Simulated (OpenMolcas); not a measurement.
# V²⁺ among point charges: CASSCF levels and susceptibility, part 2 of 2

How does a field of 6 point charges split the states of V²⁺, and what χT follows?

OpenMolcas 26.06; ANO-RCC-VTZP, DKH2, active space 3 electrons in 5 orbitals (3d), orbitals: per spin and parity. Surroundings: 6 point charges of -1.5 e arranged as an octahedron (Oh), 2.04 Å from the ion. The active orbitals were held to one l. The steps go on from the part before.

### Step 5. RASSI: spin-orbit coupling between the states

Contents of a.inp:

```
&RASSI
NrOfJobIphs=2 10 40
1 2 3 4 5 6 7 8 9 10
1 2 3 4 5 6 7 8 9 10 11 12 13 14 15 16 17 18 19 20 21 22 23 24 25 26 27
28 29 30 31 32 33 34 35 36 37 38 39 40
IphNames
JOB001
JOB002
EJob
SpinOrbit
DIPRint=1.0
SOCoupling=1000.0
Subsets=2
Property=9
'ANGMOM' 1 'ANGMOM' 2 'ANGMOM' 3 'MLTPL  1' 1 'MLTPL  1' 2 'MLTPL  1' 3
'AMFI' 1 'AMFI' 2 'AMFI' 3
SOProperty=3
'ANGMOM' 1 'ANGMOM' 2 'ANGMOM' 3
```

The run is started by

```bash
$ OMP_NUM_THREADS=1 MOLCAS_MEM=1689 MOLCAS_PROJECT=a pymolcas a.inp > a.log
```

What it wrote:

```text
SPIN-FREE ENERGIES:
  (Shifted by EMIN (a.u.) =       -952.1295905793)

 SF State       Relative EMIN(au)   Rel lowest level(eV)    D:o, cm**(-1)      L_eff

     1             0.0000000000        0.0000000000              0.0000         3.0
     2             0.0253717285        0.6903999045           5568.4508         3.0
     3             0.0253717285        0.6903999045           5568.4508         3.0
     4             0.0253717285        0.6903999045           5568.4508         3.0
     5             0.0451823419        1.2294741577           9916.3778         2.9
     6             0.0451823419        1.2294741577           9916.3778         2.9
     7             0.0451823419        1.2294741577           9916.3778         2.9
    11             0.0726501880        1.9769123256          15944.8732         3.9
    12             0.0726501880        1.9769123256          15944.8732         3.9
    13             0.0760251561        2.0687498867          16685.5931         4.0
    14             0.0760251561        2.0687498867          16685.5931         4.0
    15             0.0760251561        2.0687498867          16685.5931         4.0
    16             0.0873333010        2.3764601848          19167.4440         4.0
    17             0.0934855834        2.5438723187          20517.7140         3.5
    18             0.0934855834        2.5438723187          20517.7140         3.5
    19             0.0934855834        2.5438723187          20517.7140         3.5
     8             0.0975763011        2.6551864181          21415.5227         1.1
     9             0.0975763011        2.6551864181          21415.5227         1.1
    10             0.0975763011        2.6551864181          21415.5227         1.1
    20             0.1033690068        2.8128139688          22686.8747         4.5
    21             0.1033690068        2.8128139688          22686.8747         4.5
    22             0.1033690068        2.8128139688          22686.8747         4.5
    23             0.1045801530        2.8457709364          22952.6905         3.8
    24             0.1045801530        2.8457709364          22952.6905         3.8
    25             0.1045801530        2.8457709364          22952.6905         3.8
    26             0.1110303977        3.0212910369          24368.3556         3.8
    27             0.1110303977        3.0212910369          24368.3556         3.8
    28             0.1251433570        3.4053242237          27465.7921         3.6
    29             0.1251433570        3.4053242237          27465.7921         3.6
    30             0.1251433570        3.4053242237          27465.7921         3.6
    31             0.1331076958        3.6220449220          29213.7625         4.6
    32             0.1331076958        3.6220449220          29213.7625         4.6
    33             0.1331076958        3.6220449220          29213.7625         4.6
    34             0.1406228164        3.8265417714          30863.1408         3.2
    35             0.1406228164        3.8265417714          30863.1408         3.2
    36             0.1406228164        3.8265417714          30863.1408         3.2
    37             0.1601641309        4.3582880287          35151.9636         3.6
    38             0.1601641309        4.3582880287          35151.9636         3.6
    39             0.1718780215        4.6770392297          37722.8654         3.0
    40             0.1750433829        4.7631731017          38417.5819         3.0
Eigenvalues of complex Hamiltonian:
   -----------------------------------
  (Shifted by EMIN (a.u.) =       -952.1295905793)

 SO State       Relative EMIN(au)   Rel lowest level(eV)    D:o, cm**(-1)     J-value

     1            -0.0000587167        0.0000000000              0.0000         2.6
     2            -0.0000587167        0.0000000000              0.0000         2.7
     3            -0.0000587167        0.0000000000              0.0000         2.7
     4            -0.0000587167        0.0000000000              0.0000         2.7
     5             0.0250305366        0.6827133625           5506.4546         2.5
     6             0.0250305366        0.6827133625           5506.4546         2.5
     7             0.0252310535        0.6881697031           5550.4630         2.5
     8             0.0252310535        0.6881697031           5550.4630         2.7
     9             0.0252310535        0.6881697031           5550.4630         2.8
    10             0.0252310535        0.6881697031           5550.4630         2.7
    11             0.0254827056        0.6950175082           5605.6942         3.0
    12             0.0254827056        0.6950175082           5605.6942         3.0
    13             0.0254827056        0.6950175082           5605.6942         2.6
    14             0.0254827056        0.6950175082           5605.6942         2.6
    15             0.0255444543        0.6966977750           5619.2465         2.9
    16             0.0255444543        0.6966977750           5619.2465         2.9
    17             0.0446087457        1.2154635714           9803.3748         2.3
    18             0.0446087457        1.2154635714           9803.3748         2.3
    19             0.0446561199        1.2167526879           9813.7723         2.3
    20             0.0446561199        1.2167526879           9813.7723         2.3
    21             0.0446561199        1.2167526879           9813.7723         2.4
    22             0.0446561199        1.2167526879           9813.7723         2.4
    23             0.0455601432        1.2413524168          10012.1825         3.0
    24             0.0455601432        1.2413524168          10012.1825         2.8
    25             0.0455601432        1.2413524168          10012.1825         3.1
    26             0.0455601432        1.2413524168          10012.1825         3.3
    27             0.0460946358        1.2558967000          10129.4900         3.4
    28             0.0460946358        1.2558967000          10129.4900         3.4
    29             0.0725910662        1.9769013021          15944.7843         3.1
    30             0.0725910662        1.9769013021          15944.7843         3.1
    31             0.0725910662        1.9769013023          15944.7843         3.1
    32             0.0725910662        1.9769013023          15944.7843         3.1
    33             0.0758890559        2.0666441744          16668.6094         3.3
    34             0.0758890559        2.0666441744          16668.6094         3.3
    35             0.0758890559        2.0666441740          16668.6094         3.5
    36             0.0758890559        2.0666441740          16668.6094         3.5
    37             0.0762729833        2.0770913721          16752.8717         3.1
    38             0.0762729833        2.0770913721          16752.8717         3.1
    39             0.0874095715        2.3801333731          19197.0703         3.3
    40             0.0874095715        2.3801333731          19197.0703         3.3
    41             0.0934389206        2.5442003215          20520.3595         2.7
Weights of the five most important spin-orbit-free states for each spin-orbit state.

 SO State  Total energy (au)           Spin-free states, spin, and weights
 -------------------------------------------------------------------------------------------------------
    1        -0.000059       1 1.5  0.9981    4 1.5  0.0009    3 1.5  0.0006    2 1.5  0.0002   17 0.5  0.0001
    2        -0.000059       1 1.5  0.9981    3 1.5  0.0009    2 1.5  0.0004    4 1.5  0.0004   18 0.5  0.0001
    3        -0.000059       1 1.5  0.9981    2 1.5  0.0008    4 1.5  0.0006    3 1.5  0.0003   19 0.5  0.0000
    4        -0.000059       1 1.5  0.9981    2 1.5  0.0008    3 1.5  0.0005    4 1.5  0.0004   19 0.5  0.0001
    5         0.025031       4 1.5  0.3331    2 1.5  0.3331    3 1.5  0.3331    5 1.5  0.0002    7 1.5  0.0002
    6         0.025031       4 1.5  0.3331    3 1.5  0.3331    2 1.5  0.3331    6 1.5  0.0002    7 1.5  0.0002
    7         0.025231       4 1.5  0.5566    3 1.5  0.2379    2 1.5  0.2017    1 1.5  0.0017    7 1.5  0.0007
    8         0.025231       3 1.5  0.5359    4 1.5  0.3237    2 1.5  0.1365    1 1.5  0.0017    6 1.5  0.0007
    9         0.025231       2 1.5  0.4624    3 1.5  0.4262    4 1.5  0.1076    1 1.5  0.0017    5 1.5  0.0007
   10         0.025231       2 1.5  0.5276    4 1.5  0.3404    3 1.5  0.1282    1 1.5  0.0017    5 1.5  0.0007
   11         0.025483       4 1.5  0.5564    2 1.5  0.2330    3 1.5  0.2073    6 1.5  0.0012    5 1.5  0.0012
   12         0.025483       4 1.5  0.5531    2 1.5  0.2546    3 1.5  0.1891    6 1.5  0.0012    5 1.5  0.0011
```

Time for these steps: 45 s (1 thread of Arm Neoverse V2, shared host).

States without spin-orbit coupling:

```tsv
state	degeneracy	E (cm-1)	free-ion L (%)
4A2	1	0	F (100)
4T2	3	5568	F (100)
4T1	3	9916	F (96)
2E	2	15945	G (71)
2T1	3	16686	G (61)
2A1	1	19167	G (100)
2T2	3	20518	G (54)
4T1	3	21416	P (96)
2T2	3	22687	H (61)
2T1	3	22953	H (48)
2E	2	24368	H (53)
2T1	3	27466	H (48)
2T1	3	29214	H (76)
2T2	3	30863	D (61)
2E	2	35152	D (44)
2A2	1	37723	F (100)
2T2	3	38418	F (93)
2T1	3	41299	F (92)
2E	2	57045	D (97)
2T2	3	60740	D (94)
```

With spin-orbit coupling:

```tsv
E (cm-1)	Degeneracy	Label	2S+1	g
0.0	4	Γ8	4	
5506	2	Γ7	4	2.90 2.90 2.90
5550	4	Γ8	4	
5606	4	Γ8	4	
5619	2	Γ6	4	2.43 2.43 2.43
9803	2	Γ7	4	0.97 0.97 0.97
9814	4	Γ8	4	
10012	4	Γ8	4	
10129	2	Γ6	4	4.35 4.35 4.35
15945	4	Γ8	2	
16669	4	Γ8	2	
16753	2	Γ6	2	0.05 0.05 0.05
19197	2	Γ6	2	2.42 2.42 2.42
20520	2	Γ7	2	0.51 0.51 0.51
20526	4	Γ8	2	
21280	2	Γ6	4	2.72 2.72 2.72
21340	4	Γ8	4	
21504	4	Γ8	4	
21508	2	Γ7	4	2.57 2.57 2.57
22684	4	Γ8	2	
22731	2	Γ7	2	1.94 1.94 1.94
22842	2	Γ6	2	0.53 0.53 0.53
23065	4	Γ8	2	
24395	4	Γ8	2
```

Principal g values are given for doublets only; a zero marks a field direction without first-order Zeeman splitting.

Powder χT (cm³ K/mol): 1.72 at 2 K, 1.72 at 5 K, 1.73 at 10 K, 1.73 at 20 K, 1.74 at 50 K, 1.76 at 100 K, 1.78 at 150 K, 1.80 at 200 K, 1.81 at 250 K, 1.83 at 300 K.

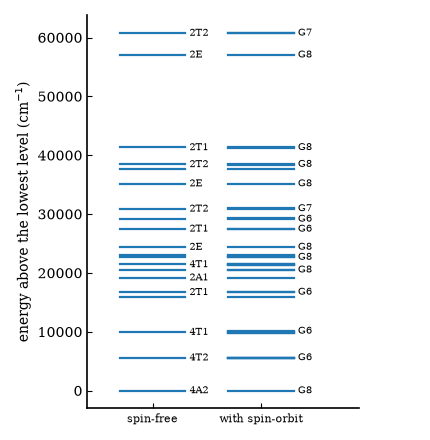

The states in the field without (left) and with (right) spin-orbit coupling.

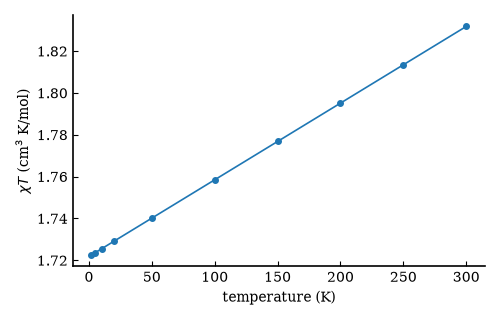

χT against temperature.

Orbitals of the lowest block (energies include the constant potential of the surroundings):

```tsv
shell	space	energy (hartree)	mean occupation	⟨r²⟩ (bohr²)
1s	inactive	-201.1709	2.000	0.00589
2s	inactive	-22.4557	2.000	0.111
2p	inactive	-18.3641	6.000	0.0916
3s	inactive	-1.5146	2.000	1.04
3p	inactive	-0.3191	6.000	1.22
3d	RAS2		3.000	2.30
```

### Step 6. Results

This closing draws on all 2 parts.

```
                                            quantity                            value
                                              method                           CASSCF
                              spin-free ground state  4A2, 1-fold in its orbital part
first state of the same spin within the active space                 4T2 at 5570 cm⁻¹
                                        lowest level                        4-fold Γ8
                                          next level                      5506.5 cm⁻¹
                                         χT at 300 K                   1.83 cm³ K/mol
                           effective moment at 300 K                          3.83 μB
```

What this shows: The spin-free ground state (4A2) comes to 100 % from free-ion F terms and keeps the highest spin of the shell. χT at 300 K is 1.83, against 1.88 cm³ K/mol for the spin alone; near agreement at one temperature doesn't show that the orbital moment is quenched. The field of point charges can differ much from that of real complexes. Point charges carry no covalency, so the field is a model and not that of real ligands.
